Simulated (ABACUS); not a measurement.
I: band-structure run (part 1 of 2)

I (Fmmm, 1 atom in the cell), computed with Kohn-Sham DFT of a periodic cell, PBE, spin-orbit coupling, PseudoDojo NC FR 0.4 PBE stringent, no spin polarisation (ABACUS 3.10.1).

The structure derives from a Materials Project entry. It belongs to a series of runs on one base structure; here: bands on the converged density.

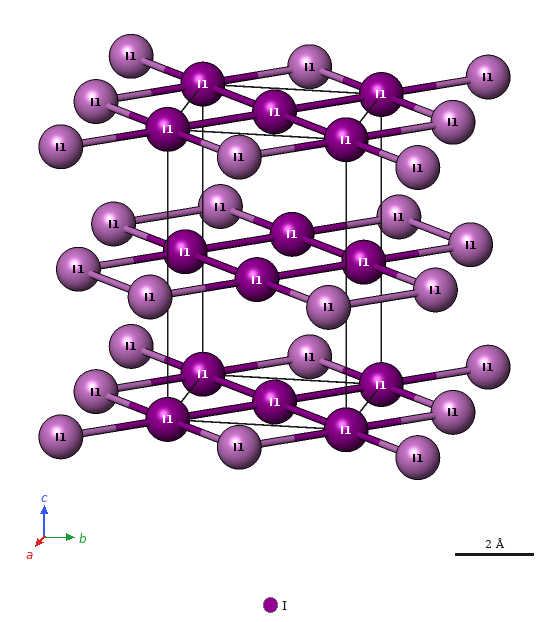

*The input geometry (ball-and-stick view of the cell 4 times as large as that of the calculation, set on its symmetry axes, seen slightly off an axis; neighbours outside the cell are drawn fainter; atoms are numbered from 1 in the order of the input).*

Near neighbours in the crystal (not all of them lie inside the picture): I has 4 I at 3.23 Å.

**Input**
```
INPUT_PARAMETERS
suffix              I
calculation         nscf
basis_type          lcao
pseudo_dir          ./
orbital_dir         ./
symmetry            -1
dft_functional      pbe
ecutwfc             100.0
pseudo_rcut         10
nspin               4
nbands              36
ks_solver           genelpa
smearing_method     fd
smearing_sigma      0.00367493
scf_thr             1e-07
scf_nmax            100
mixing_type         broyden
mixing_beta         0.4
noncolin            0
lspinorb            1
init_chg            file
out_band            1
```

**File STRU**
```
ATOMIC_SPECIES
I 126.9045 I.upf

NUMERICAL_ORBITAL
I_confined-atom_8au_2s2p2d.orb

LATTICE_CONSTANT
1.8897261246

LATTICE_VECTORS
0.0000000000 2.3656004428 3.9098401324
2.1922454667 0.0000000000 3.9098401324
2.1922454667 2.3656004428 0.0000000000

ATOMIC_POSITIONS
Direct

I
0.0
1
0.0000000000 0.0000000000 0.0000000000 1 1 1
```

**File KPT**
```
K_POINTS
18
Line
0.00000000 0.00000000 0.00000000 10 // G
0.50000000 0.00000000 0.50000000 10 // Y
0.50000000 0.11389424 0.61389424 10 // C
0.05041614 0.50000000 0.55041614 10 // D
0.00000000 0.50000000 0.50000000 10 // X
0.00000000 0.00000000 0.00000000 10 // G
0.50000000 0.50000000 0.00000000 10 // Z
0.94958386 0.50000000 0.44958386 10 // D1
0.86227752 0.36227752 0.50000000 10 // H
0.50000000 0.11389424 0.61389424 1 // C
0.50000000 0.88610576 0.38610576 10 // C1
0.50000000 0.50000000 0.00000000 1 // Z
0.00000000 0.50000000 0.50000000 10 // X
0.13772248 0.63772248 0.50000000 1 // H1
0.86227752 0.36227752 0.50000000 10 // H
0.50000000 0.00000000 0.50000000 1 // Y
0.50000000 0.50000000 0.50000000 10 // L
0.00000000 0.00000000 0.00000000 1 // G
```

Launch command:
```bash
OMP_NUM_THREADS=1 mpirun -np 4 abacus > log
```

**Output**
```
ABACUS v3.10.1

               Atomic-orbital Based Ab-initio Computation at UStc

 ------------------------------------------------------------------------------------

 READING GENERAL INFORMATION
                           global_out_dir = OUT.I/
                           global_in_card = INPUT
                               pseudo_dir = ./
                              orbital_dir = ./
                                    DSIZE = 4
                                    GSIZE = 1

 READING UNITCELL INFORMATION
                                    ntype = 1
                  lattice constant (Bohr) = 1.88973
              lattice constant (Angstrom) = 1

 READING ATOM TYPE 1
                               atom label = I
                      L=0, number of zeta = 2
                      L=1, number of zeta = 2
                      L=2, number of zeta = 2
             number of atom for this type = 1
               magnetization of element 1 = [ 0, 0, 0 ]

                        TOTAL ATOM NUMBER = 1
DIRECT COORDINATES
    atom                   x                   y                   z     mag                  vx                  vy                  vz
taud_I1            0.0000000000        0.0000000000        0.0000000000  0.0000        0.0000000000        0.0000000000        0.0000000000

                          Volume (Bohr^3) = 273.663
                             Volume (A^3) = 40.5526

 Lattice vectors: (Cartesian coordinate: in unit of a_0)
                   +0             +2.3656            +3.90984
             +2.19225                  +0            +3.90984
             +2.19225             +2.3656                  +0
 Reciprocal vectors: (Cartesian coordinate: in unit of 2 pi/a_0)
            -0.228077           +0.211363           +0.127882
            +0.228077           -0.211363           +0.127882
            +0.228077           +0.211363           -0.127882
 The esolver type has been set to : ksdft_lcao

                PAO radial cut off (Bohr) = 10

 Read in pseudopotential file is I.upf
                     pseudopotential type = NC
          exchange-correlation functional = PBE
                 nonlocal core correction = 1
                        valence electrons = 17
                                     lmax = 2
                           number of zeta = 5
                     number of projectors = 10
                           L of projector = 0
                           L of projector = 0
                           L of projector = 1
                           L of projector = 1
                           L of projector = 1
                           L of projector = 1
                           L of projector = 2
                           L of projector = 2
                           L of projector = 2
                           L of projector = 2
     initial pseudo atomic orbital number = 18

 SETUP THE ELECTRONS NUMBER
             electron number of element I = 17
       total electron number of element I = 17
            AUTOSET number of electrons:  = 17
                           occupied bands = 17
                                   NLOCAL = 36
                                   NBANDS = 36
                                   NBANDS = 36
                                   NLOCAL = 36

%%%%%%%%%%%%%%%%%%%%%%%%%%%%%%%%%%%%%%%%%%%%%%%%%%%%%%%%%%%%%%%%%%%%%%%%%%%%%%%%%%%%%%%%%%%%%%%%%%%%%%%%%%
 Warning: the number of valence electrons in pseudopotential > 7 for I: [Kr] 4d10 5s2 5p5
 Pseudopotentials with additional electrons can yield (more) accurate outcomes, but may be less efficient.
 If you're confident that your chosen pseudopotential is appropriate, you can safely ignore this warning.
%%%%%%%%%%%%%%%%%%%%%%%%%%%%%%%%%%%%%%%%%%%%%%%%%%%%%%%%%%%%%%%%%%%%%%%%%%%%%%%%%%%%%%%%%%%%%%%%%%%%%%%%%%

 SETUP THE PLANE WAVE BASIS
 energy cutoff for charge/potential (unit:Ry) = 400
            fft grid for charge/potential = [ 60, 54, 40 ]
                        fft grid division = [ 5, 3, 5 ]
        big fft grid for charge/potential = [ 12, 18, 8 ]
                                     nbxx = 432
                                     nrxx = 32400

 SETUP PLANE WAVES FOR CHARGE/POTENTIAL
                    number of plane waves = 36933
                         number of sticks = 1551

 PARALLEL PW FOR CHARGE/POTENTIAL
     PROC   COLUMNS(POT)             PW
        1            387           9233
        2            388           9234
        3            388           9233
        4            388           9233
 --------------- sum -------------------
        4           1551          36933
                            number of |g| = 4301
                                  max |g| = 36.1753
                                  min |g| = 0

----------- Double Check Mixing Parameters Begin ------------
mixing_type: broyden
mixing_beta: 0.4
mixing_gg0: 1
mixing_gg0_min: 0.1
mixing_beta_mag: 1.6
mixing_gg0_mag: 0
mixing_ndim: 8
----------- Double Check Mixing Parameters End ------------

 SETUP K-POINTS
                                    nspin = 4
                                   nkstot = 135
K-POINTS DIRECT COORDINATES
 KPOINTS    DIRECT_X    DIRECT_Y    DIRECT_Z  WEIGHT
       1  0.00000000  0.00000000  0.00000000  1.0000
       2  0.05000000  0.00000000  0.05000000  1.0000
       3  0.10000000  0.00000000  0.10000000  1.0000
       4  0.15000000  0.00000000  0.15000000  1.0000
       5  0.20000000  0.00000000  0.20000000  1.0000
       6  0.25000000  0.00000000  0.25000000  1.0000
       7  0.30000000  0.00000000  0.30000000  1.0000
       8  0.35000000  0.00000000  0.35000000  1.0000
       9  0.40000000  0.00000000  0.40000000  1.0000
      10  0.45000000  0.00000000  0.45000000  1.0000
      11  0.50000000  0.00000000  0.50000000  1.0000
      12  0.50000000  0.01138942  0.51138942  1.0000
      13  0.50000000  0.02277885  0.52277885  1.0000
      14  0.50000000  0.03416827  0.53416827  1.0000
      15  0.50000000  0.04555770  0.54555770  1.0000
      16  0.50000000  0.05694712  0.55694712  1.0000
      17  0.50000000  0.06833654  0.56833654  1.0000
      18  0.50000000  0.07972597  0.57972597  1.0000
      19  0.50000000  0.09111539  0.59111539  1.0000
      20  0.50000000  0.10250482  0.60250482  1.0000
      21  0.50000000  0.11389424  0.61389424  1.0000
      22  0.45504161  0.15250482  0.60754643  1.0000
      23  0.41008323  0.19111539  0.60119862  1.0000
      24  0.36512484  0.22972597  0.59485081  1.0000
      25  0.32016646  0.26833654  0.58850300  1.0000
      26  0.27520807  0.30694712  0.58215519  1.0000
      27  0.23024968  0.34555770  0.57580738  1.0000
      28  0.18529130  0.38416827  0.56945957  1.0000
      29  0.14033291  0.42277885  0.56311176  1.0000
      30  0.09537453  0.46138942  0.55676395  1.0000
[... 105 further k points ...]

           k-point number in this process = 135
       minimum distributed K point number = 135

[... K-POINTS CARTESIAN COORDINATES: 135 rows ...]

[... K-POINTS DIRECT COORDINATES: 135 rows ...]

 SETUP PLANE WAVES FOR WAVE FUNCTIONS
     energy cutoff for wavefunc (unit:Ry) = 100
              fft grid for wave functions = [ 60, 54, 40 ]
                    number of plane waves = 5777
                         number of sticks = 451

 PARALLEL PW FOR WAVE FUNCTIONS
     PROC   COLUMNS(POT)             PW
        1            113           1445
        2            113           1445
        3            112           1443
        4            113           1444
 --------------- sum -------------------
        4            451           5777

 SET NONLOCAL PSEUDOPOTENTIAL PROJECTORS
 max number of nonlocal projetors among all species is 10

 -------------------------------------------
 NONSELF-CONSISTENT
 -------------------------------------------

 SETUP SEARCHING RADIUS FOR PROGRAM TO SEARCH ADJACENT ATOMS
                  longest orb rcut (Bohr) = 8
   longest nonlocal projector rcut (Bohr) = 2.02
                     search radius (Bohr) = 20
              searching radius is (Bohr)) = 20
         searching radius unit is (Bohr)) = 1.89
                         PeriodicBoundary = 1
                        Radius(unit:lat0) = 10.6
                                   glayer = [ 5, 5, 5 ]
                             glayer_minus = [ 4, 4, 4 ]

Find the coordinate range of the input atom(unit:lat0).
                                  min_tau = [ -17.5, -18.9, -31.3 ]
                                  max_tau = [ 17.5, 18.9, 31.3 ]
                                BoxNumber = [ 9, 9, 9 ]

 SETUP EXTENDED REAL SPACE GRID FOR GRID INTEGRATION
                          real space grid = [ 60, 54, 40 ]
                 big cell numbers in grid = [ 12, 18, 8 ]
             meshcell numbers in big cell = [ 5, 3, 5 ]
                        extended fft grid = [ 18, 26, 12 ]
                dimension of extened grid = [ 49, 71, 33 ]
                            UnitCellTotal = 125
              Atom number in sub-FFT-grid = 1
    Local orbitals number in sub-FFT-grid = 36
                                ParaV.nnr = 24300
                                 init_chg = file
 try to read charge from file
 Read in the charge density: OUT.I//I-CHARGE-DENSITY.restart

 LCAO ALGORITHM --------------- ION=   1  ELEC=   1--------------------------------
[... levels at 135 k points of this process ...]

total magnetism (Bohr mag/cell)	4.72624e-14	5.84792e-14	-9.79297e-14
       absolute magnetism (Bohr mag/cell) = 3.76438e-13

 Density error is 0.00000000000
----------------------------------------------------------
     Energy           Rydberg                 eV
```
